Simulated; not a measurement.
## Single-point calculation, with input and output: Si$_{4}$H$_{9}$F

- system: Si$_{4}$H$_{9}$F
- method: RKS BHLYP-D4/def2-TZVPP

The geometry comes from this level: PBE0-D4/def2-TZVP.

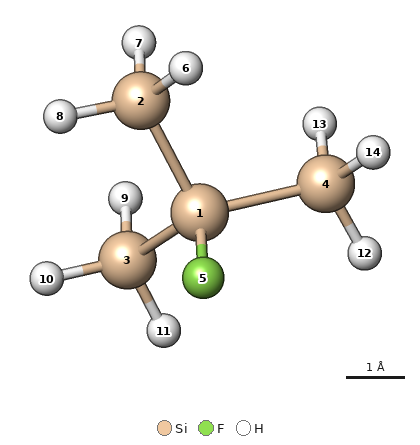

*The structure (ball-and-stick view, seen at a tilt; atoms are numbered from 1 in the order of the input).*

Bond lengths as drawn: F–Si 1.62 Å, H–Si 1.49 Å and Si–Si 2.35 Å.

### The input
```yaml
crystal:
  periodic: [false, false, false]
  atoms:
    - {symbol: Si, position_ang: [-0.472247, -0.093964, -0.130271]}
    - {symbol: Si, position_ang: [-0.297229, -0.345706, 2.194880]}
    - {symbol: Si, position_ang: [1.386709, -1.074767, -1.170726]}
    - {symbol: Si, position_ang: [-2.436272, -1.126987, -0.889118]}
    - {symbol: F, position_ang: [-0.520736, 1.483422, -0.496435]}
    - {symbol: H, position_ang: [-1.469334, 0.250467, 2.889793]}
    - {symbol: H, position_ang: [-0.256163, -1.805712, 2.483425]}
    - {symbol: H, position_ang: [0.947605, 0.283273, 2.711544]}
    - {symbol: H, position_ang: [1.394220, -2.517364, -0.802711]}
    - {symbol: H, position_ang: [2.654205, -0.451459, -0.704736]}
    - {symbol: H, position_ang: [1.299943, -0.955145, -2.650742]}
    - {symbol: H, position_ang: [-2.573511, -1.001946, -2.364798]}
    - {symbol: H, position_ang: [-2.347499, -2.569894, -0.533113]}
    - {symbol: H, position_ang: [-3.637997, -0.542213, -0.236376]}
basis:
  gaussian: {orbitals: def2-TZVPP}
hamiltonian: {xc: {name: BHLYP}, dispersion: d4}
```

Run on 4 CPU threads and a GPU, shared host.

Command:
```bash
dft run in.yaml --threads 4 --pin off --events-out ev --progress --plain --max-ram 66560MiB --backend cuda --devices 0, --max-vram 37GiB
```

### Output
```
Functional definition: BHLYP
  name "BHLYP"
  cite "Becke, J. Chem. Phys. 98, 1372 (1993) doi:10.1063/1.464304"
  cite "Becke, Phys. Rev. A 38, 3098 (1988) doi:10.1103/PhysRevA.38.3098"
  cite "Lee, Yang & Parr, Phys. Rev. B 37, 785 (1988) doi:10.1103/PhysRevB.37.785"
  parameter a = 0.5
  exchange = (1 - a)*b88_x + a*exact_x
  correlation = lyp_c
1946 factors; their error is unknown
mean field evaluation 1: about -34374.6238 eV, gradient 3.1e1 eV
mean field evaluation 2: about -34374.5398 eV, gradient 3.7e1 eV
mean field evaluation 4: about -34376.3385 eV, gradient 8.6e-1 eV
mean field evaluation 8: about -34376.5500 eV, gradient 2.6e-1 eV
mean field evaluation 16: about -34376.5501 eV, gradient 2.0e-5 eV
mean field -34376.55006069 eV, -1263.3149134678 hartree, gradient 2.0e-5 eV, S^2 0.000000; 0 other end points of the search recorded, 0 dependent functions left out
reference -34376.55030256 eV, -1263.3149223564 hartree; 37, 37 occupied and 288, 288 virtual orbitals, 1946 factors
Total energy: -34377.08996121 eV, -1263.3347544459 hartree
```

### Results in brief

- outcome: converged
- total energy: −34377.0900 eV
- mean-field energy: −34376.5503 eV
- dispersion energy: −0.5397 eV
- SCF solution under orbital rotations: stable
- wall time: 2.8 s (CPU time 3.1 s)
- peak memory: 1.1 GiB

Hardware: one NVIDIA H100 GPU, with 4 threads of AMD EPYC 7R13. The machine and GPU were shared with other jobs. The program was a development build.
